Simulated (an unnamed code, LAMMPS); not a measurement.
**Glassy 68TiO2-32SiO2 (mol %) (84 atoms) in motion**

Aim: follow glassy 68TiO2-32SiO2 (mol %) (84 atoms) for a short time with forces from DFT, then look at structure and electrons in the last frame.

Calculated with the unnamed code; Kohn-Sham DFT, PBE, PAW (set soft_2), plane waves.

**1. Starting point**

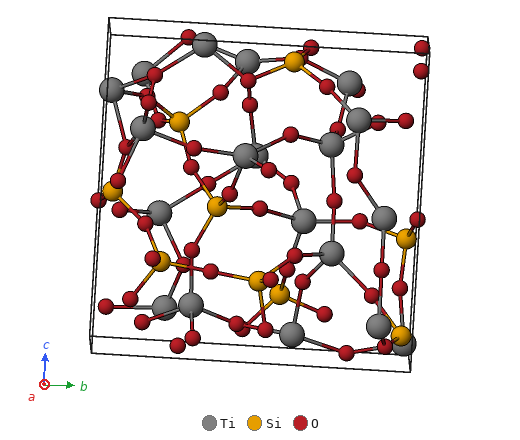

The starting structure, seen slightly off an axis (titanium grey, silicon orange, oxygen red). Bonds to atoms that aren't drawn are left out. Some periodic images of atoms are drawn too.

The cell holds 84 atoms: 19 Ti, 9 Si and 56 O. Cell: a = 10.322 Å, b = 10.322 Å, c = 10.322 Å, α = 90.0°, β = 90.0°, γ = 90.0°. 84 atoms (19 Ti, 9 Si, 56 O) placed at random at 3.07 g/cm³, melted at 4000 K for 10 ps at fixed volume with the Morse and Coulomb pair potential with partial charges (Pedone, Malavasi, Menziani, Cormack and Segre, J. Phys. Chem. B 110, 11780 (2006)). Quenched from 4000 K to 300 K at 10 K/ps and fixed volume, held 10 ps at zero pressure.

What the set-up can't give: The quench rate of 10 K/ps is many orders above laboratory rates, so the cell is likely richer in defects and strain than a real sample. The network of bonds at the start is that of the classical potential that made the cell. Only the Γ point is sampled, in a cell whose shortest periodic width is 10 Å.

**2. How the cell was made**

A classical potential makes the cell.

This step: classical MD, Morse and Coulomb pair potential with partial charges (Pedone, Malavasi, Menziani, Cormack and Segre, J. Phys. Chem. B 110, 11780 (2006)) (LAMMPS 22 Jul 2025 - Update 4).

in.lmp

```
# melt-quench of Ti19Si9O56
units metal
atom_style charge
boundary p p p
region box block 0 10.3641 0 10.3641 0 10.3641
create_box 3 box
mass 1 47.8670   # Ti
mass 2 28.0850   # Si
mass 3 15.9990   # O
create_atoms 1 random 19 290670 NULL overlap 1.5 maxtry 2000
create_atoms 2 random 9 290677 NULL overlap 1.5 maxtry 2000
create_atoms 3 random 56 290684 NULL overlap 1.5 maxtry 2000
pair_style hybrid/overlay pedone 5.5 coul/long 8.0
pair_coeff * * coul/long
pair_coeff 1 3 pedone 0.024235 2.254703 2.708943 1   # Ti-O
pair_coeff 2 3 pedone 0.340554 2.006700 2.100000 1   # Si-O
pair_coeff 3 3 pedone 0.042395 1.379316 3.618701 22   # O-O
set type 1 charge 2.4
set type 2 charge 2.4
set type 3 charge -1.2
kspace_style pppm 1.0e-4
neigh_modify delay 0 every 1 check yes
thermo_style custom step time temp pe press density
thermo_modify norm yes
timestep 0.002
thermo 100
min_style cg
minimize 1e-4 1e-4 200 2000
reset_timestep 0
velocity all create 4000 290671 mom yes dist gaussian
fix lim all nve/limit 0.05
fix lan all langevin 4000 4000 0.2 290672 zero yes
thermo 500
run 1000 post no
# [... 7 lines left out ...]
fix md all nvt temp 4000 300 0.2
run 185000 post no
unfix md
thermo 1666
fix md all npt temp 300 300 0.2 iso 0 0 2
run 5000 post no
unfix md
write_dump all custom glass.dump id type xs ys zs modify sort id
```

Run with:

```
$ lmp -in in.lmp -log none -nocite
```

Numbers of over 12 decimals in the logs are rounded to 6 here.

The log of the run:

```text
LAMMPS (22 Jul 2025 - Update 4)
Created orthogonal box = (0 0 0) to (10.3641 10.3641 10.3641)
Created 19 atoms
Created 9 atoms
Created 56 atoms
PPPM initialization ...
  G vector (1/distance) = 0.38702698
  grid = 12 12 12
  estimated relative force accuracy = 5.4300402e-05
   Step          Time           Temp          PotEng         Press         Density
         0   0              0             -2.7145736      721788.31      3.0699977
        75   0.15           0             -16.080855      44021.069      3.0699977
75 steps with 84 atoms
Minimization stats:
  Stopping criterion = energy tolerance
  Energy initial, next-to-last, final =
     -2.71457363673512  -16.0793483520857  -16.0808551889604
  Force two-norm initial, final = 282.40925 2.4549742
  Iterations, force evaluations = 75 95
   Step          Time           Temp          PotEng         Press         Density
         0   0              4000          -16.080855      85195.446      3.0699977
       500   1              1901.911      -15.927262      53299.882      3.0699977
      1000   2              1822.5928     -15.905554      14888.824      3.0699977
1000 steps with 84 atoms
   Step          Time           Temp          PotEng         Press         Density
      1000   2              1822.5928     -15.905554      14888.824      3.0699977
      1666   3.332          4622.8923     -15.547695      97228.793      3.0699977
      2499   4.998          4360.4151     -15.529644      31646.36       3.0699977
      3332   6.664          3291.285      -15.537232      72546.273      3.0699977
      4165   8.33           3855.6425     -15.558543      45715.03       3.0699977
      4998   9.996          3682.5082     -15.634933      68262.786      3.0699977
      5831   11.662         4032.4191     -15.5398        62033.489      3.0699977
[... 1 line left out ...]
5000 steps with 84 atoms
   Step          Time           Temp          PotEng         Press         Density
[... 12 lines left out ...]
185000 steps with 84 atoms
   Step          Time           Temp          PotEng         Press         Density
[... 1 line left out ...]
    191590   383.18         298.26551     -16.22012       12773.152      3.1231849
    193256   386.512        302.00667     -16.221934      6609.2774      3.1166969
    194922   389.844        270.18071     -16.223489     -9050.378       3.1008573
    196000   392            239.90577     -16.214882     -8346.4762      3.1078411
5000 steps with 84 atoms
```

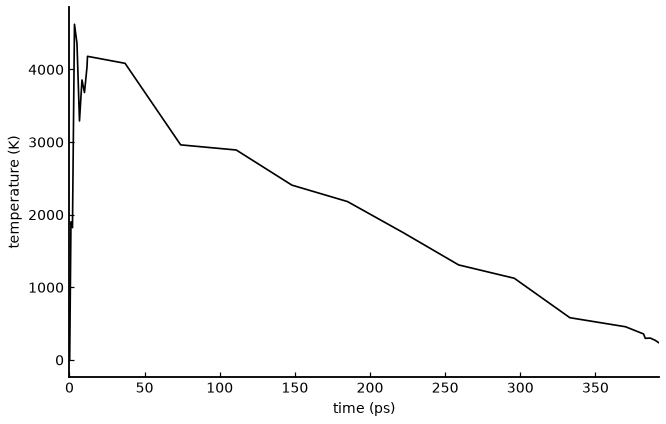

Temperature against time.

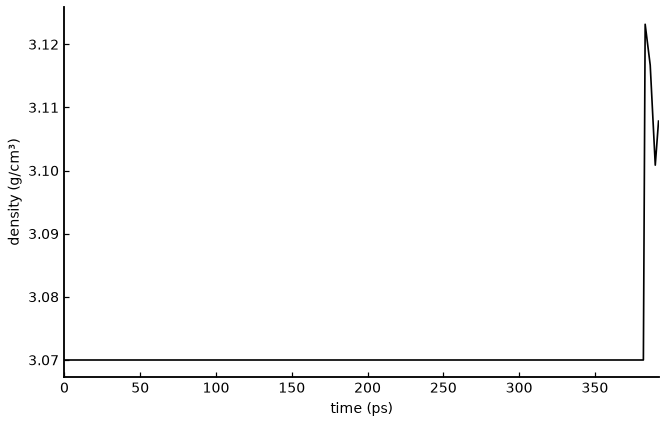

Density, plotted against time.

**3. Single point at the start**

The forces at the start show how far the geometry lies from a minimum of this functional.

input.yaml

```yaml
crystal:
  lattice:
    - [10.32186, 0.0, 0.0]
    - [0.0, 10.32186, 0.0]
    - [0.0, 0.0, 10.32186]
  atoms:
    - { symbol: Ti, position: [0.72758, 0.44657, 0.63149] }
    - { symbol: Ti, position: [0.19778, 0.44008, 0.89855] }
    - { symbol: Ti, position: [0.58882, 0.73543, 0.33492] }
    - { symbol: Ti, position: [0.43357, 0.30709, 0.13866] }
    - { symbol: Ti, position: [0.49871, 0.71523, 0.67019] }
    - { symbol: Ti, position: [0.9774, 0.89282, 0.13668] }
    - { symbol: Ti, position: [0.26521, 0.64492, 0.41366] }
    - { symbol: Ti, position: [0.89763, 0.79262, 0.77324] }
    - { symbol: Ti, position: [0.73044, 0.29808, 0.97163] }
    - { symbol: Ti, position: [0.8348, 0.11979, 0.70434] }
    - { symbol: Ti, position: [0.04859, 0.48464, 0.59774] }
    - { symbol: Ti, position: [0.14672, 0.12041, 0.83905] }
    - { symbol: Ti, position: [0.88093, 0.89061, 0.46958] }
    - { symbol: Ti, position: [0.5876, 0.01773, 0.80519] }
    - { symbol: Ti, position: [0.36779, 0.97937, 0.05475] }
    - { symbol: Ti, position: [0.06186, 0.19421, 0.40118] }
    - { symbol: Ti, position: [0.03843, 0.22848, 0.10428] }
    - { symbol: Ti, position: [0.40419, 0.62838, 0.064] }
    - { symbol: Ti, position: [0.23109, 0.76256, 0.85157] }
    - { symbol: Si, position: [0.70456, 0.58153, 0.93365] }
    - { symbol: Si, position: [0.67218, 0.96695, 0.09469] }
    - { symbol: Si, position: [0.75621, 0.20034, 0.28672] }
    - { symbol: Si, position: [0.30644, 0.9683, 0.3797] }
    - { symbol: Si, position: [0.07046, 0.58529, 0.16947] }
    - { symbol: Si, position: [0.60294, 0.0392, 0.48972] }
    - { symbol: Si, position: [0.36616, 0.23696, 0.7061] }
    - { symbol: Si, position: [0.79859, 0.51072, 0.24606] }
    - { symbol: Si, position: [0.47256, 0.37003, 0.454] }
    - { symbol: O, position: [0.04587, 0.72947, 0.11499] }
    - { symbol: O, position: [0.34624, 0.36012, 0.80498] }
    - { symbol: O, position: [0.55848, 0.63245, 0.97333] }
    - { symbol: O, position: [0.06704, 0.78992, 0.82428] }
    - { symbol: O, position: [0.19081, 0.06843, 0.41085] }
    - { symbol: O, position: [0.79236, 0.28339, 0.64943] }
    - { symbol: O, position: [0.63819, 0.07373, 0.63139] }
    - { symbol: O, position: [0.91779, 0.79013, 0.60149] }
    - { symbol: O, position: [0.95019, 0.89133, 0.31182] }
    - { symbol: O, position: [0.77195, 0.54125, 0.09368] }
    - { symbol: O, position: [0.47182, 0.65102, 0.23479] }
    - { symbol: O, position: [0.76332, 0.35956, 0.26548] }
    - { symbol: O, position: [0.20208, 0.60272, 0.25616] }
    - { symbol: O, position: [0.05461, 0.34086, 0.50103] }
    - { symbol: O, position: [0.98012, 0.13159, 0.79362] }
    - { symbol: O, position: [0.46017, 0.29901, 0.31227] }
    - { symbol: O, position: [0.71477, 0.61962, 0.32806] }
    - { symbol: O, position: [0.35443, 0.80266, 0.01374] }
    - { symbol: O, position: [0.35744, 0.45373, 0.08484] }
    - { symbol: O, position: [0.90716, 0.17434, 0.30251] }
    - { symbol: O, position: [0.95246, 0.54627, 0.26107] }
    - { symbol: O, position: [0.70586, 0.906, 0.45615] }
    - { symbol: O, position: [0.38206, 0.50458, 0.45113] }
    - { symbol: O, position: [0.66088, 0.14711, 0.39735] }
    - { symbol: O, position: [0.09598, 0.45634, 0.75833] }
    - { symbol: O, position: [0.22696, 0.17181, 0.70024] }
    - { symbol: O, position: [0.62087, 0.86907, 0.21261] }
    - { symbol: O, position: [0.41724, 0.28177, 0.56997] }
    - { symbol: O, position: [0.72852, 0.44098, 0.86781] }
    - { symbol: O, position: [0.81384, 0.91759, 0.06555] }
    - { symbol: O, position: [0.69933, 0.11405, 0.16074] }
    - { symbol: O, position: [0.87474, 0.52065, 0.59941] }
    - { symbol: O, position: [0.54906, 0.85654, 0.75056] }
    - { symbol: O, position: [0.23398, 0.98378, 0.90356] }
    - { symbol: O, position: [0.45428, 0.99828, 0.45024] }
    - { symbol: O, position: [0.7073, 0.14834, 0.86636] }
    - { symbol: O, position: [0.14422, 0.59982, 0.52442] }
    - { symbol: O, position: [0.58003, 0.31732, 0.04406] }
    - { symbol: O, position: [0.26258, 0.82039, 0.42375] }
    - { symbol: O, position: [0.11791, 0.27866, 0.2467] }
    - { symbol: O, position: [0.6139, 0.40545, 0.50321] }
    - { symbol: O, position: [0.04295, 0.04504, 0.09774] }
    - { symbol: O, position: [0.36784, 0.15815, 0.07326] }
    - { symbol: O, position: [0.14814, 0.25164, 0.9611] }
    - { symbol: O, position: [0.81433, 0.94017, 0.77588] }
    - { symbol: O, position: [0.79834, 0.68772, 0.86687] }
    - { symbol: O, position: [0.55766, 0.97938, 0.99276] }
    - { symbol: O, position: [0.89069, 0.26931, 0.03372] }
    - { symbol: O, position: [0.90868, 0.05128, 0.53933] }
    - { symbol: O, position: [0.32944, 0.73323, 0.71009] }
    - { symbol: O, position: [0.44915, 0.13035, 0.78556] }
    - { symbol: O, position: [0.52454, 0.73462, 0.49638] }
    - { symbol: O, position: [0.33102, 0.95744, 0.22542] }
    - { symbol: O, position: [0.60061, 0.58499, 0.70007] }
    - { symbol: O, position: [0.2593, 0.6038, 0.92333] }
    - { symbol: O, position: [0.08841, 0.47476, 0.05555] }
kpoints:
  mp_grid: { grid: [1, 1, 1] }
hamiltonian:
  xc: pbe
scf:
  occupations: { method: fixed }
output:
  forces: true
```

Run with:

```
$ dft run input.yaml --threads 4 --pin off --max-ram 8192MiB --backend cpu --events-out ev --progress --plain --runs-dir out
```

The log of the run:

```text
Engine: dft, aarch64-unknown-linux-gnu
Pseudopotentials: kind: paw
Pseudopotential: Ti, paw, valence charge 12, recommended cutoff 420 eV (normal), Ti.paw
Pseudopotential: Si, paw, valence charge 4, recommended cutoff 420 eV (normal), Si.paw
Pseudopotential: O, paw, valence charge 6, recommended cutoff 420 eV (normal), O.paw
Functional definition: PBE
  parameter kappa = 0.804
  parameter beta = 0.066725
  exchange = pbe_x(kappa = kappa, mu = beta*pi^2/3)
  correlation = pbe_c(beta = beta)
Crystal: 84 atoms, lattice volume = 1099.699 Å³
Basis set: ecut = 420 eV, 21559 PW (Γ), exchange–correlation on 144×144×144 points (8 copies of the dense FFT grid, shifted against one another)
Bands: 384, of which v1, the nominal top of the filled ones, is band 300 counted from 1 (299 counted from 0)
Symmetry: 1 space group operations
Space group: P1 (ITA 1), of the structure as read, at distance tolerance 1.0e-4 Å
k-points: 1
Non-local potential: Ti, projectors of the file, l = 0: 3, l = 1: 2, l = 2: 3, l = 3: 1
Non-local potential: Si, projectors of the file, l = 0: 2, l = 1: 2, l = 2: 2
Non-local potential: O, projectors of the file, l = 0: 2, l = 1: 2, l = 2: 1
PAW form: soft (Blöchl's): semilocal exchange-correlation on the pseudo side does not see the compensation charge
PAW one-centre angular grid: Ti, 590 points (default); XC on 64 Gauss nodes
PAW one-centre angular grid: Si, 110 points (default); XC on 64 Gauss nodes
PAW one-centre angular grid: O, 110 points (default); XC on 64 Gauss nodes
Initial density: superposition of atomic densities (neutral atoms: chi_scale 0, normalization atom), corrected by the library's trained network
Initial wavefunctions: pseudopotential atomic-orbital guess
Functional: x = pbe(κ = 0.804, μ = 0.219515), c = pbe(β = 0.066725)
SCF iter   1: F=—  HF=-85087.862021 eV  |F-HF|=—  |Δ(HF+E_count)|=         —  Δρ=4.09e-3  dr2=1.97e-1  ethr=1.77e-3  ⟨swp⟩=5.0  Hψ=1167  notcnv=0  defer=79
preconditioner: auto → Resta (q_TF=auto, 2.466 Å⁻¹)  ε∞=5.8  [insulator: Δε(μ)=2.579 eV  Ē_g=10.785 eV  n_scr=256 (ndim 8)  ℏωp=23.7 eV  f_vac=0.125  ε∞_Penn≈5.8]
SCF iter   2: F=—  HF=-85087.850588 eV  |F-HF|=—  |Δ(HF+E_count)|=   1.14e-2  Δρ=2.27e-3  dr2=4.64e-2  ethr=3.28e-5  ⟨swp⟩=2.0  Hψ=557  notcnv=0  defer=82
SCF iter   3: F=—  HF=-85087.849826 eV  |F-HF|=—  |Δ(HF+E_count)|=   7.62e-4  Δρ=1.13e-3  dr2=1.97e-2  ethr=7.74e-6  ⟨swp⟩=3.0  Hψ=486  notcnv=0  defer=82
SCF iter   4: F=—  HF=-85087.849189 eV  |F-HF|=—  |Δ(HF+E_count)|=   6.37e-4  Δρ=4.48e-4  dr2=3.49e-3  ethr=3.28e-6  ⟨swp⟩=3.0  Hψ=487  notcnv=0  defer=82
SCF iter   5: F=—  HF=-85087.848879 eV  |F-HF|=—  |Δ(HF+E_count)|=   3.10e-4  Δρ=2.28e-4  dr2=7.63e-4  ethr=5.82e-7  ⟨swp⟩=2.0  Hψ=584  notcnv=0  defer=82
SCF iter   6: F=—  HF=-85087.848947 eV  |F-HF|=—  |Δ(HF+E_count)|=   6.76e-5  Δρ=1.44e-4  dr2=2.78e-4  ethr=1.27e-7  ⟨swp⟩=2.0  Hψ=609  notcnv=0  defer=81
SCF iter   7: F=—  HF=-85087.848965 eV  |F-HF|=—  |Δ(HF+E_count)|=   1.80e-5  Δρ=5.99e-5  dr2=4.81e-5  ethr=4.63e-8  ⟨swp⟩=2.0  Hψ=593  notcnv=0  defer=77
SCF iter   8: F=—  HF=-85087.850424 eV  |F-HF|=—  |Δ(HF+E_count)|=   1.46e-3  Δρ=2.69e-5  dr2=9.78e-6  ethr=8.02e-9  ⟨swp⟩=2.0  Hψ=661  notcnv=0  defer=77
SCF iter   9: F=—  HF=-85087.850428 eV  |F-HF|=—  |Δ(HF+E_count)|=   3.90e-6  Δρ=1.38e-5  dr2=2.45e-6  ethr=1.63e-9  ⟨swp⟩=2.0  Hψ=496  notcnv=0  defer=77
SCF iter  10: F=—  HF=-85087.850430 eV  |F-HF|=—  |Δ(HF+E_count)|=   1.37e-6  Δρ=6.76e-6  dr2=6.17e-7  ethr=4.09e-10  ⟨swp⟩=2.0  Hψ=535  notcnv=0  defer=77
SCF iter  11: F=—  HF=-85087.850430 eV  |F-HF|=—  |Δ(HF+E_count)|=   1.99e-7  Δρ=3.27e-6  dr2=1.36e-7  ethr=1.03e-10  ⟨swp⟩=2.0  Hψ=573  notcnv=0  defer=77
SCF iter  12: F=-85087.850430 eV  HF=-85087.850430 eV  |F-HF|=3.35e-9  |Δ(HF+E_count)|=   5.45e-8  Δρ=1.61e-6  dr2=3.42e-8  ethr=1.67e-11  ⟨swp⟩=4.0  Hψ=989  notcnv=0
SCF 1 converged in 12 iterations: F = -85087.850430 eV  dr2 = 3.42e-8
  greatest PAW one-centre occupation: 0.999 electrons in one spin orbital (limit 2), on the Ti atom at site 10 (counted from 0), in its partial waves of l = 0
SCF converged after 12 iterations
Free energy (F): -85087.850430 eV
Harris-Foulkes:  -85087.850430 eV  (|F-HF|=3.35e-9)
Internal energy: -85087.850430 eV  (E = F + TS)
E sigma→0 (E₀):  -85087.850430 eV
Fermi energy:    4.848495 eV
--- Per-component energies (eV) ---
  E_band       = -5823.612100
  E_kinetic    = 15468.551049
  E_local      = -50285.720200  (includes V_loc(G=0)·N_el)
  E_nonlocal   = 2971.543081
  E_hartree    = 19648.440522
  E_xc         = -6503.936784
  E_vxc        = -8039.270726  (∫ρ·V_xc dr)
  E_paw        = -33356.514688  (= ΣΔE_a)
  E_vpaw       = -5235.737035  (= ΣTr[D̂ρ^β])
  E_aug_tail   = 0.141493  (compensation charges beyond the density's cutoff)
  E_ewald      = -33030.354903
  E_smearing   = -0.000000  (= −TS)
  E_closure    = -0.000000  (closes the sum)
  Σ components = -85087.850430   (vs F -85087.850430, Δ=0.00e0)
--- Forces (eV/Å), atoms counted from 1 ---
  atom   1  Ti    -2.29362901    -0.33918845     1.48620295
  atom   2  Ti     0.78258851    -1.96493783     0.72487625
  atom   3  Ti     0.19382754     1.52225299    -1.31906922
  atom   4  Ti    -0.38342717    -0.52357489    -0.44652083
  atom   5  Ti     0.65253934    -0.45356399    -1.80878320
  atom   6  Ti    -1.92874212    -0.64903125     1.12762082
  atom   7  Ti     2.37195606    -1.46420630    -0.66931338
  atom   8  Ti    -0.43350699     1.00555574    -0.49821946
  atom   9  Ti     0.24752658    -2.15980352    -0.95252813
  atom  10  Ti    -0.33071554    -0.41975523    -1.22849742
  atom  11  Ti    -1.85060740    -1.28786638    -0.70655109
  atom  12  Ti    -0.71291192    -0.05191241     1.40336422
  atom  13  Ti    -1.30643285     2.20443037     0.26641592
  atom  14  Ti    -0.65612399     1.38982292    -0.79923783
[...]
atom  83  O      0.32473438     0.28415411     0.16937101
  atom  84  O     -0.00439985     0.03646745    -0.28390609
  max |Σ_I F_I| component: 3.12e-5 eV/Å
```

Elapsed: 11 s, on 4 threads of Arm Neoverse V2, shared host; peak memory 1.4 GiB.

The run gave:

```yaml
free_energy: -85087.8504 eV
free_energy_per_atom: -1012.9506 eV/atom
scf_cycles: 12
r_m_s_force_component: 1.105 eV/Å
longest_force: 4.94 eV/Å
fermi_energy: 4.848 eV
```

The r.m.s. force component of 1.1 eV/Å sets the starting point.

Neighbours are counted within 2.64 Å (O-Ti), 2.16 Å (O-Si).

Length of the force by element and coordination:

```
element  coordination  atoms  mean length of the force (eV/Å)  spread  least  most
      O           all     56                             1.43   0.705  0.155  3.16
      O             2     43                             1.43   0.738  0.155  3.16
      O             3     13                             1.41   0.583  0.418  2.47
     Si           all      9                             2.87    1.11   1.58  4.94
     Ti           all     19                             1.97   0.628  0.788  3.13
     Ti             4      9                             2.01   0.645  0.788  2.87
     Ti             5      7                             2.00   0.678   1.23  3.13
     Ti             6      3                             1.77   0.367   1.34  2.24
```

(Continued in part 2 of 3.)

[Logs are printed without paths, hosts, clocks, repeated set-up lines and the standing remarks that a program may print on its own settings, such as how far it seeks lower states.]

[Hosts, paths, dates, database ids (printed as entryN), source tags and the programs' standing remarks are cut or masked in the printed files.]
